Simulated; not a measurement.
## Screening in CsPbCl3 (Pm-3m)

Aim: the electronic dielectric constant of CsPbCl3 (Pm-3m) by perturbation theory, a sum over states and the RPA step of G0W0.

Program: an electronic-structure code. Level of theory: linear response on PBE, plane waves, PAW. Results are calculated unless marked as measured.

### 1. The starting structure

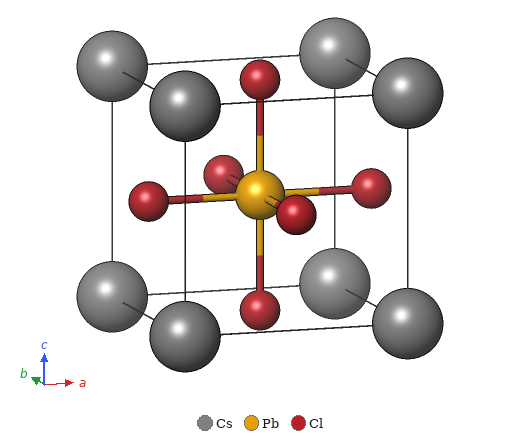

The cell as given, slightly off an axis (caesium grey, lead orange, chlorine red). Some periodic images of atoms are drawn too.

The cell and positions come from the Crystallography Open Database and are kept as given unless a step says otherwise. Spin-orbit coupling is left out unless a step names it. The default PAW set here is soft_2. Its files were made with PBE.

### 2. Response to a homogeneous field

ε∞ sets how strongly the crystal screens. Perturbation theory gives it with local fields and without a sum over empty bands.

This step: dielectric response by perturbation theory, PBE, plane waves, PAW.

Contents of input.yaml:

```yaml
crystal:
  lattice:
    - [5.605, 0.0, 0.0]
    - [0.0, 5.605, 0.0]
    - [0.0, 0.0, 5.605]
  atoms:
    - { symbol: Cs, position: [0.0, 0.0, 0.0] }
    - { symbol: Pb, position: [0.5, 0.5, 0.5] }
    - { symbol: Cl, position: [0.5, 0.5, 0.0] }
    - { symbol: Cl, position: [0.0, 0.5, 0.5] }
    - { symbol: Cl, position: [0.5, 0.0, 0.5] }
kpoints:
  mp_grid: { grid: [4, 4, 4] }
hamiltonian:
  xc: pbe
scf:
  occupations: { method: fixed }
dielectric: {}
```

Launch:

```bash
$ dft run input.yaml --threads 3 --pin off --max-ram 64512MiB --backend cuda --events-out ev --progress --plain --runs-dir out --devices 1 --max-vram 24GiB  # rebuilt from the run's record
```

Numbers of over 12 decimals in the logs are rounded to 6 here.

Log:

```text
GPUs: using 1 of 1 available (devices: 1).
Engine: dft, x86_64-unknown-linux-gnu
Pseudopotentials: kind: paw
Pseudopotential: Cs, paw, valence charge 9, recommended cutoff 420 eV (normal), Cs.paw
Pseudopotential: Pb, paw, valence charge 14, recommended cutoff 420 eV (normal), Pb.paw
Pseudopotential: Cl, paw, valence charge 7, recommended cutoff 420 eV (normal), Cl.paw
Functional definition: PBE
  parameter kappa = 0.804
  parameter beta = 0.066725
  exchange = pbe_x(kappa = kappa, mu = beta*pi^2/3)
  correlation = pbe_c(beta = beta)
device memory: the entry about to start is reckoned to put 1.4 GiB on a device that reports 62.7 GiB free (of which the cap on the GPU budget leaves the run 24.0 GiB)
GPU FFT provider: cuFFT
GPU libraries: cuBLAS 13.8.2, cuFFT 12.4.0, cuSOLVER 12.3.4
Crystal: 5 atoms, lattice volume = 176.087 Å³
Basis set: ecut = 420 eV, 3407 PW (Γ), exchange–correlation on 80×80×80 points (8 copies of the dense FFT grid, shifted against one another)
Bands: 27, of which v1, the nominal top of the filled ones, is band 22 counted from 1 (21 counted from 0)
Symmetry: 48 space group operations
k-points: 18 of 64 (irreducible under 8 space group operations, time reversal used)
Non-local potential: Cs, projectors of the file, l = 0: 3, l = 1: 2, l = 2: 2, l = 3: 2
Non-local potential: Pb, projectors of the file, l = 0: 2, l = 1: 2, l = 2: 2, l = 3: 2
Non-local potential: Cl, projectors of the file, l = 0: 2, l = 1: 2, l = 2: 2
PAW form: soft (Blöchl's): semilocal exchange-correlation on the pseudo side does not see the compensation charge
PAW one-centre angular grid: Cs, 194 points (default); XC on 64 Gauss nodes
PAW one-centre angular grid: Pb, 590 points (default); XC on 64 Gauss nodes
PAW one-centre angular grid: Cl, 110 points (default); XC on 64 Gauss nodes
Initial density: superposition of atomic densities (neutral atoms: chi_scale 0, normalization atom), corrected by the library's trained network
Initial wavefunctions: pseudopotential atomic-orbital guess
GPU buffer pool allocated for 64000 grid points (all kernels)
GPU transforms: local potential and band sums: pruned to the plane-wave sphere, on 40×40×40
Functional: x = pbe(κ = 0.804, μ = 0.219515), c = pbe(β = 0.066725)
SCF iter   1: F=—  HF=-20823.254483 eV  |F-HF|=—  |Δ(HF+E_count)|=         —  Δρ=4.80e-4  dr2=5.50e-4  ethr=1.77e-3  ⟨swp⟩=4.7  Hψ=2113  notcnv=0  defer=45
preconditioner: auto → Resta (q_TF=auto, 2.165 Å⁻¹)  ε∞=2.9  [insulator: Δε(μ)=1.936 eV  Ē_g=13.257 eV  n_scr=26 (ndim 8)  ℏωp=18.1 eV  f_vac=0.062  ε∞_Penn≈2.9]
SCF iter   2: F=—  HF=-20823.254574 eV  |F-HF|=—  |Δ(HF+E_count)|=   9.10e-5  Δρ=2.09e-4  dr2=8.99e-5  ethr=1.25e-6  ⟨swp⟩=2.6  Hψ=1076  notcnv=0  defer=53
SCF iter   3: F=—  HF=-20823.254620 eV  |F-HF|=—  |Δ(HF+E_count)|=   4.61e-5  Δρ=6.08e-5  dr2=4.24e-6  ethr=2.04e-7  ⟨swp⟩=2.1  Hψ=760  notcnv=0  defer=52
SCF iter   4: F=—  HF=-20823.254567 eV  |F-HF|=—  |Δ(HF+E_count)|=   5.27e-5  Δρ=1.57e-5  dr2=6.78e-7  ethr=9.63e-9  ⟨swp⟩=2.0  Hψ=758  notcnv=0  defer=44
SCF iter   5: F=—  HF=-20823.254568 eV  |F-HF|=—  |Δ(HF+E_count)|=   4.91e-7  Δρ=2.73e-6  dr2=1.69e-8  ethr=1.54e-9  ⟨swp⟩=2.4  Hψ=814  notcnv=0  defer=44
SCF iter   6: F=—  HF=-20823.254568 eV  |F-HF|=—  |Δ(HF+E_count)|=   3.86e-8  Δρ=7.66e-7  dr2=1.12e-9  ethr=3.84e-11  ⟨swp⟩=2.2  Hψ=850  notcnv=0  defer=44
SCF iter   7: F=-20823.254568 eV  HF=-20823.254568 eV  |F-HF|=8.73e-11  |Δ(HF+E_count)|=  3.57e-10  Δρ=1.79e-7  dr2=7.22e-11  ethr=1.00e-12  ⟨swp⟩=10.9  Hψ=2484  notcnv=0
SCF 1 converged in 7 iterations: F = -20823.254568 eV  dr2 = 7.22e-11
  greatest PAW one-centre occupation: 0.983 electrons in one spin orbital (limit 2), on the Pb atom at site 1 (counted from 0), in its partial waves of l = 2
the response reads at least the filled bands of the reference SCF and the lowest empty band at each k-point, and that SCF's band table does not vouch for those bands. The notice of the band table in this run's record says why
device memory: the entry about to start is reckoned to put 0.1 GiB on a device that reports 63.4 GiB free (of which the cap on the GPU budget leaves the run 24.0 GiB)
device memory: the entry about to start is reckoned to put 1.5 GiB on a device that reports 63.6 GiB free (of which the cap on the GPU budget leaves the run 24.0 GiB)
DFPT response loops at Γ: preconditioner auto → Resta (q_TF=auto, 2.165 Å⁻¹)  ε∞=5.6 (no band partly filled); β = 1.00, the filter's whole step (`scf.mixing.beta` (0.50) is not read by the response loops at its default; to damp them type it under 1.00, their step now; it binds the ground state too); Broyden in place of MSR1
── the response to a field inside a basis, on 10×10×10 k-points: an SCF that follows is theirs, and a resumed run solves both again ──
device memory: the entry about to start is reckoned to put 0.3 GiB on a device that reports 66.2 GiB free (of which the cap on the GPU budget leaves the run 24.0 GiB)
GPU FFT provider: cuFFT
GPU libraries: cuBLAS 13.8.2, cuFFT 12.4.0, cuSOLVER 12.3.4
Bands: 23, of which v1, the nominal top of the filled ones, is band 22 counted from 1 (21 counted from 0)
k-points: 35 of 1000
Initial density: handed on by an earlier stage of this run
Initial wavefunctions: pseudopotential atomic-orbital guess (no wavefunctions were taken with the density)
GPU buffer pool allocated for 64000 grid points (all kernels)
GPU transforms: band sums: pruned to the plane-wave sphere, on 40×40×40
Eigensolver: Dense (35 Hₖ)
SCF iter   1: F=—  HF=-20823.265948 eV  |F-HF|=—  |Δ(HF+E_count)|=         —  Δρ=3.77e-4  dr2=2.34e-4  ethr=1.00e-1
preconditioner: auto → Resta (q_TF=auto, 2.165 Å⁻¹)  ε∞=3.3  [insulator: Δε(μ)=2.219 eV  Ē_g=11.980 eV  n_scr=26 (ndim 8)  ℏωp=18.1 eV  f_vac=0.062  ε∞_Penn≈3.3]
SCF iter   2: F=—  HF=-20823.265902 eV  |F-HF|=—  |Δ(HF+E_count)|=   4.63e-5  Δρ=1.82e-4  dr2=4.14e-5  ethr=5.33e-7
SCF iter   3: F=—  HF=-20823.265897 eV  |F-HF|=—  |Δ(HF+E_count)|=   4.80e-6  Δρ=3.89e-5  dr2=3.03e-6  ethr=9.40e-8
SCF iter   4: F=—  HF=-20823.265896 eV  |F-HF|=—  |Δ(HF+E_count)|=   2.41e-7  Δρ=6.37e-6  dr2=1.43e-7  ethr=6.88e-9
SCF iter   5: F=-20823.265896 eV  HF=-20823.265896 eV  |F-HF|=1.01e-9  |Δ(HF+E_count)|=   7.35e-9  Δρ=1.74e-6  dr2=9.88e-9  ethr=3.25e-10
SCF 1 converged in 5 iterations: F = -20823.265896 eV  dr2 = 9.88e-9
device memory: the entry about to start is reckoned to put 0.1 GiB (of the 0.1 GiB reckoned in all, the device holds 0.1 GiB already) on a device that reports 66.2 GiB free (of which the cap on the GPU budget leaves the run 23.9 GiB)
device memory: the entry about to start is reckoned to put 2.4 GiB on a device that reports 66.1 GiB free (of which the cap on the GPU budget leaves the run 23.8 GiB)
DFPT response loops at Γ: preconditioner auto → Resta (q_TF=auto, 2.165 Å⁻¹)  ε∞=5.2 (no band partly filled); β = 1.00, the filter's whole step (`scf.mixing.beta` (0.50) is not read by the response loops at its default; to damp them type it under 1.00, their step now; it binds the ground state too); Broyden in place of MSR1
WARN: field response: inside a basis, on 10×10×10 points, no mesh in reach settles it: take ε∞, Z* and everything formed from them with what they may err, as stated (eps_inf_uncertainty, zstar_uncertainty_e), and compare with field_mesh: kpoints on a denser kpoints.mp_grid
SCF converged after 7 iterations
Free energy (F): -20823.254568 eV
Harris-Foulkes:  -20823.254568 eV  (|F-HF|=8.73e-11)
Internal energy: -20823.254568 eV  (E = F + TS)
E sigma→0 (E₀):  -20823.254568 eV
Fermi energy:    4.122136 eV
--- Per-component energies (eV) ---
  E_band       = -234.020664
  E_kinetic    = 913.644588
  E_local      = -2668.271084  (includes V_loc(G=0)·N_el)
  E_nonlocal   = 465.775189
  E_hartree    = 1011.036455
  E_xc         = -718.582102
  E_vxc        = -627.253659  (∫ρ·V_xc dr)
  E_paw        = -17446.658625  (= ΣΔE_a)
  E_vpaw       = -339.988964  (= ΣTr[D̂ρ^β])
  E_aug_tail   = 0.000317  (compensation charges beyond the density's cutoff)
  E_ewald      = -2380.199303
  E_smearing   = -0.000000  (= −TS)
  E_closure    = 0.000000  (closes the sum)
  Σ components = -20823.254568   (vs F -20823.254568, Δ=0.00e0)
--- Band table (eV; the first three rows and the last of 18) ---
  k-point 0: bands = [... 18 lower, 1.4707, 1.5782, 1.5782, 1.5782, 7.4573, 8.3925, 8.3925, 9.3016, ... 1 higher]
  k-point 1: bands = [... 18 lower, 1.4216, 1.5233, 1.5233, 1.6771, 7.9621, 8.7425, 8.7969, 8.9438, ... 1 higher]
  k-point 2: bands = [... 18 lower, 1.3729, 1.4678, 1.4678, 2.4264, 7.1389, 8.7951, 9.3023, 9.4428, ... 1 higher]
  k-point 17: bands = [... 18 lower, 1.8981, 1.8981, 1.8981, 4.1221, 6.0485, 6.0485, 6.0485, 9.2141, ... 1 higher]
--- Dielectric response (ions clamped): 3 representative field directions + reference, inside a basis on a mesh of 1000 k-points (Σ response iterations 12) ---
  ε∞ (high-frequency dielectric tensor):
        3.935175     0.000000     0.000000
        0.000000     3.935175     0.000000
        0.000000     0.000000     3.935175
  Born effective charges Z* (e; rows j = field, columns β = displacement):
    site 0:
         1.31891    0.00000    0.00000
        -0.00000    1.31891    0.00000
         0.00000    0.00000    1.31891
    site 1:
         3.92493   -0.00000    0.00000
        -0.00000    3.92493    0.00000
        -0.00000    0.00000    3.92493
    site 2:
        -0.72797   -0.00000    0.00000
         0.00000   -0.72797    0.00000
         0.00000    0.00000   -3.78790
    site 3:
        -3.78790    0.00000   -0.00000
         0.00000   -0.72797    0.00000
         0.00000    0.00000   -0.72797
    site 4:
        -0.72797    0.00000    0.00000
        -0.00000   -3.78790    0.00000
         0.00000    0.00000   -0.72797
  Z* charge neutrality: 2.153e-3 e pre-enforcement
  solved inside a basis spanned on kpoints, on 10×10×10 k-points, which do not settle them: ε∞ is read to err by 3.4e-2, Z* by 4.5e-2 e (field_mesh: kpoints solves on kpoints); Z* is corrected for what the basis lacks
```

Wall time 17 s (1 × NVIDIA H100 80GB HBM3 (shared by 3 runs) with 3 threads of AMD EPYC 7R13 (Zen 3), shared host); peak memory 1.8 GiB; 29 s of CPU time.

Reading the cycles: dr2 is the Hartree energy of the density residual (eV), the measure of convergence; HF is the Harris–Foulkes estimate of the energy, which meets the free energy F at convergence.

Numbers from this step:

```
stated error of ε∞ : 0.034
```

One over ε∞ averages 0.25, near the quarter of exact exchange in PBE0.

High-frequency dielectric tensor:

```
3.94 0.00 0.00
0.00 3.94 0.00
0.00 0.00 3.94
```

Born effective charge (e), principal values of the symmetric part by kind of site:

```csv
atom,atoms with these values,low,middle,high,mean
Cs1,1,1.32,1.32,1.32,1.32
Pb2,1,3.92,3.92,3.92,3.92
Cl3,3,-3.79,-0.73,-0.73,-1.75
```

In full for Cl3:

```
-0.73  0.00  0.00
 0.00 -0.73  0.00
 0.00  0.00 -3.79
```

### 3. Independent-particle spectrum

The independent-particle spectrum shows where the oscillator strength lies, before excitons and local fields.

This step: independent-particle optics on PBE, plane waves, PAW.

Edit input.yaml of step 2 so:

```diff
@@ -17,2 +17,4 @@
   occupations: { method: fixed }
-dielectric: {}
+  n_extra_bands: 120
+output:
+  optics: { e_range: [0, 25], de: 0.1, sigma: 0.2 }
```

Log:

```text
[...]
GPUs: using 1 of 1 available (devices: 1).
[...]
GPU FFT provider: cuFFT
GPU libraries: cuBLAS 13.8.2, cuFFT 12.4.0, cuSOLVER 12.3.4
Crystal: 5 atoms, lattice volume = 176.087 Å³
Basis set: ecut = 420 eV, 3407 PW (Γ)
Bands: 142, of which v1, the nominal top of the filled ones, is band 22 counted from 1 (21 counted from 0)
[... 1 set-up line as in the run before ...]
[...]
k-points: 10 of 64
[...]
GPU buffer pool allocated for 64000 grid points (all kernels)
[...]
SCF iter   1: F=—  HF=-20823.254893 eV  |F-HF|=—  |Δ(HF+E_count)|=         —  Δρ=9.27e-4  dr2=2.61e-3  ethr=1.77e-3  ⟨swp⟩=4.9  Hψ=4976  notcnv=0  defer=1155
[...]
SCF iter  10: F=-20823.254648 eV  HF=-20823.254648 eV  |F-HF|=0.00e0  |Δ(HF+E_count)|=  7.64e-11  Δρ=1.10e-8  dr2=2.40e-13  ethr=1.00e-12  ⟨swp⟩=16.3  Hψ=15705  notcnv=0
SCF 1 converged in 10 iterations: F = -20823.254648 eV  dr2 = 2.40e-13
[...]
Optics k sum: 0 of 10 k-points
Optics k sum: 1 of 10 k-points
[...]
Optics k sum: 10 of 10 k-points
[...]
SCF converged after 10 iterations
Free energy (F): -20823.254648 eV
[...]
Internal energy: -20823.254648 eV  (E = F + TS)
E sigma→0 (E₀):  -20823.254648 eV
Fermi energy:    4.122120 eV
[...]
--- Band table (eV; the first three rows and the last of 10) ---
  k-point 0: bands = [... 18 lower, 1.4707, 1.5782, 1.5782, 1.5782, 7.4575, 8.3927, 8.3927, 9.3016, ... 116 higher]
  k-point 1: bands = [... 18 lower, 1.4216, 1.5234, 1.5234, 1.6772, 7.9622, 8.7426, 8.7971, 8.9439, ... 116 higher]
  k-point 2: bands = [... 18 lower, 1.3729, 1.4678, 1.4678, 2.4264, 7.1389, 8.7953, 9.3025, 9.4428, ... 116 higher]
  k-point 9: bands = [... 18 lower, 1.8981, 1.8981, 1.8981, 4.1221, 6.0485, 6.0485, 6.0485, 9.2141, ... 116 higher]
```

It took 8.8 s on 1 × NVIDIA H100 80GB HBM3 (shared by 3 runs) with 3 threads; peak memory 1.5 GiB; 20 s of CPU time.

This step gave:

- ε∞ without local fields (xx, yy, zz): 4.300, 4.300, 4.300
- electrons in the f-sum (xx, yy, zz): 41.73, 41.73, 41.73
- bands in the explicit sum (the static value is completed to all bands): 142

The sum gives ε∞ = 4.30 without local fields.

The ε₂, xx=yy=zz has structure finer than the step of the table below, so its rows give means over 1 eV, whole bins alone (the curve runs from 0 to 25 eV). Peaks (eV: height): 4.6: 3.54, 8.0: 3.69, 10.9: 3.54, 14.4: 3.55.

Independent particles, no local fields, Gaussian width 0.2 eV. Table of ε₂, xx=yy=zz by photon energy; means over each step:

```
photon energy (eV)  ε₂, xx=yy=zz
                 1        1.7e-5
                 2         0.402
                 3          2.03
                 4          3.25
                 5          3.41
                 6          2.54
                 7          2.11
                 8          3.04
                 9          2.01
                10          1.65
                11          2.78
                12          2.12
                13          2.60
                14          3.23
                15          1.60
                16          1.03
                17         0.943
                18         0.556
                19         0.556
                20         0.512
                21         0.432
                22         0.406
                23         0.249
                24         0.140
```

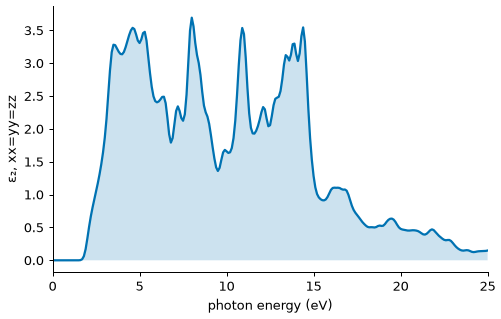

ε₂, xx=yy=zz, plotted against photon energy.

The loss function, xx=yy=zz has structure finer than the step of the table below, so its rows give means over 2 eV, whole bins alone (the curve runs from 0 to 25 eV). Peaks (eV: height): 9.2: 0.449, 18.2: 1.97, 20.0: 1.83, 23.0: 1.95.

Independent particles, no local fields, Gaussian width 0.2 eV. The loss function, xx=yy=zz by photon energy; means over each step:

| photon energy (eV) | loss function, xx=yy=zz |
| --- | --- |
| 2 | 0.0170 |
| 4 | 0.116 |
| 6 | 0.228 |
| 8 | 0.255 |
| 10 | 0.288 |
| 12 | 0.351 |
| 14 | 0.302 |
| 16 | 0.854 |
| 18 | 1.58 |
| 20 | 1.62 |
| 22 | 1.71 |
| 24 | 0.873 |

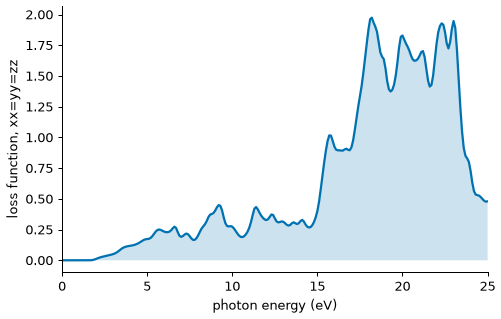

Loss function, xx=yy=zz against photon energy.

### 4. RPA screening from the G0W0 run

Now the one-shot GW correction: screening in the RPA, then the self-energy of the levels asked for.

This step: G0W0 on PBE, plane waves, PAW.

Edit input.yaml of step 3 so:

```diff
@@ -17,4 +17,7 @@
   occupations: { method: fixed }
-  n_extra_bands: 120
-output:
-  optics: { e_range: [0, 25], de: 0.1, sigma: 0.2 }
+gw:
+  n_empty_bands: 1047
+  ecut_chi: 190.0
+  qp_bands: [v2, c2]
+  qp_kpoints: band_edges
+  screening: { model: contour_deformation }
```

Log:

```text
GPUs: using 1 of 1 available (devices: 1).
[...]
GPU FFT provider: cuFFT
GPU libraries: cuBLAS 13.8.2, cuFFT 12.4.0, cuSOLVER 12.3.4
Crystal: 5 atoms, lattice volume = 176.087 Å³
Basis set: ecut = 420 eV, 3407 PW (Γ)
Bands: 27, of which v1, the nominal top of the filled ones, is band 22 counted from 1 (21 counted from 0)
[... 1 set-up line as in the run before ...]
[...]
k-points: 10 of 64
[...]
8    23      6.3381    -8.3842    -3.4555   -12.2310  0.8001     6.7321     6.7295  root
     8    24      6.3381    -8.3842    -3.4555   -12.2310  0.8001     6.7321     6.7295  root
     9    21      1.8981   -20.9020     2.9512   -16.5297  0.7404     0.4150     0.4770  root
     9    22      4.1221   -20.3994     0.6709   -18.7474  0.7750     3.1234     3.1410  root
     9    23      6.0485    -7.8986    -3.4117   -11.6788  0.8042     6.4193     6.4170  root
     9    24      6.0485    -7.8986    -3.4117   -11.6788  0.8042     6.4193     6.4170  root
[key lines of the parts left out:]
SCF converged after 6 iterations
Free energy (F): -20823.254648 eV
Fermi energy:    4.122120 eV
```

Elapsed: 39 s, on 1 × NVIDIA H100 80GB HBM3 (shared by 3 runs) with 3 threads; peak memory 3.8 GiB.

This step gave:

* bands summed: 1069
* RPA ε∞ on this mesh (eigenvalues): 4.345, 4.345, 4.345
* plane waves in the screening matrix: 1021
* G0W0 gap on the mesh: 3.276 eV
* k of the valence top: -0.5, -0.5, -0.5
* k of the conduction bottom: -0.5, -0.5, -0.5
* starting gap on the mesh: 1.926 eV
* least direct G0W0 gap on the computed points: 3.276 eV

The gap on the mesh goes from 1.93 eV to 3.28 eV, a correction of +1.35 eV. Between the two edge states, bare exchange in place of the xc potential would open the gap by 5.43 eV, and correlation takes back 4.08 eV.

Mean over the mesh in bins of 0.25 1/Å. Table of static inverse dielectric function, diagonal by length of q+G:

| length of q+G (Å⁻¹) | static inverse dielectric function, diagonal |
| --- | --- |
| 0.28 | 0.339 |
| 0.99 | 0.507 |
| 1.75 | 0.677 |
| 2.50 | 0.808 |
| 3.24 | 0.882 |
| 4.00 | 0.928 |
| 4.76 | 0.957 |
| 5.50 | 0.974 |
| 6.25 | 0.986 |
| 6.97 | 0.992 |

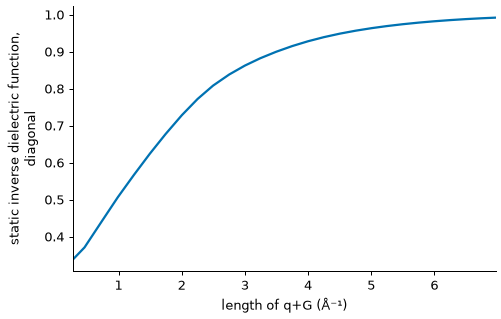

Static inverse dielectric function, diagonal against length of q+G.

### 5. The values together

Times are wall times on 1 × NVIDIA H100 80GB HBM3 (shared by 3 runs) with 3 threads of AMD EPYC 7R13 (Zen 3), shared host, good to a factor of about two.

```csv
method,mesh,"ε∞, low",middle,high,mean,time
perturbation theory (local fields and xc kernel),4×4×4 (response on 1000 points),3.94,3.94,3.94,3.94,17 s
sum over states (no local fields),4×4×4,4.30,4.30,4.30,4.30,8.8 s
"RPA with local fields, on the GW mesh",4×4×4,4.35,4.35,4.35,4.35,39 s
```

### 6. Outcome

- perturbation theory (local fields and xc kernel): 3.94, 3.94, 3.94
- sum over states (no local fields): 4.30, 4.30, 4.30
- RPA with local fields, on the GW mesh: 4.35, 4.35, 4.35

What this shows: Mean Born effective charge: Cs1 1.32, Pb2 3.92, Cl3 -1.75 e. The most distinct maxima of the ε₂, xx=yy=zz lie at 4.6, 8.0, 10.9 and 14.4 eV, the highest at 8 eV. Distinct peaks of the loss function, xx=yy=zz stand at 9.2, 18.2, 20.0 and 23.0 eV; the one at 18.2 eV is strongest. The sum without local fields gives 4.30 in the mean against 3.94 by perturbation theory; local fields lower ε∞ and the xc kernel gives part of it back, though the sum also carries the error of its own mesh. The RPA values on the 4×4×4 mesh average 1.10 times those of perturbation theory (means 4.35 and 3.94). Without the xc kernel RPA should lie a little lower; it lies higher here. Perturbation theory sums its response on a denser mesh of its own, so the coarser sum of the GW run is the likely cause. Ions are clamped, so the lattice part of the static constant is not in these numbers.

[Paths, hosts, dates, memory and timing lines, banners, echoed tables and standing remarks are left out of the program output.]

[Logs are printed without paths, hosts, clocks, repeated set-up lines and the standing remarks that a program may print on its own settings, such as how far it seeks lower states.]

[Runs of the session that timed out or met a known fault of the program may be left out.]

[Cells called generated may have been cut or substituted from an entry of the Crystallography Open Database or the Materials Project.]

[Hosts, paths, dates, database ids (printed as entryN), source tags and the programs' standing remarks are cut or masked in the printed files.]
